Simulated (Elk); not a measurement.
# How RbBr refracts light

RbBr (space group Fm3̄m, No. 225), a = 6.854 Å. Elk computed the response with PBE, for independent particles, on a mesh of 10 × 10 × 10 k-points, with Lorentzian lines of 0.30 eV full width, widened afterwards by a Gaussian of 0.48 eV to dampen the ripples of the k-mesh. The curves follow from the dielectric function.

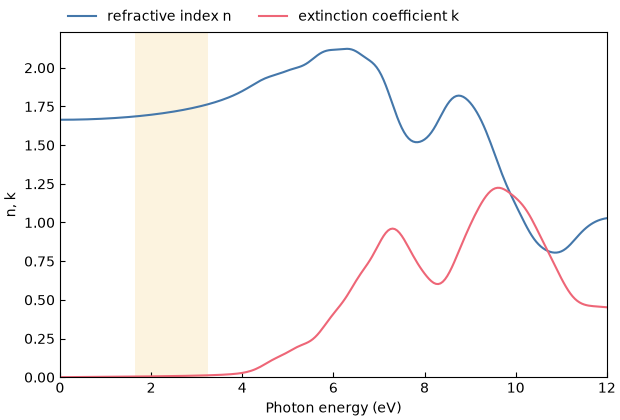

Far below the gap n is 1.66, and at 3 eV it has grown to 1.75. The smallest vertical gap on the mesh is 4.38 eV. n is largest at 6.3 eV, with 2.12. k, which sets how fast the wave dies away, is largest at 9.6 eV (1.22). Visible light is shaded. All of it lies below the calculated gap, so a perfect crystal would be colourless at this level.

Small bumps, above all near the onset, can be left over from the k-mesh. Excitons, which would raise the index near the gap, are left out. Local fields are left out too. Since PBE tends to underestimate gaps, a measured index is probably lower.

Wall times in the study that this comes from, which may hold more runs than are used here (Elk, PBE, LAPW, RbBr, 2 atoms, k-mesh 10×10×10), all on 4 threads of Arm Neoverse N1, shared host:

| run | wall time |
| --- | --- |
| SCF | 12 s |
| independent-particle spectrum | 2.3 s |

Each time is that of one step. Some steps read the files of earlier runs, which need not all be listed here.
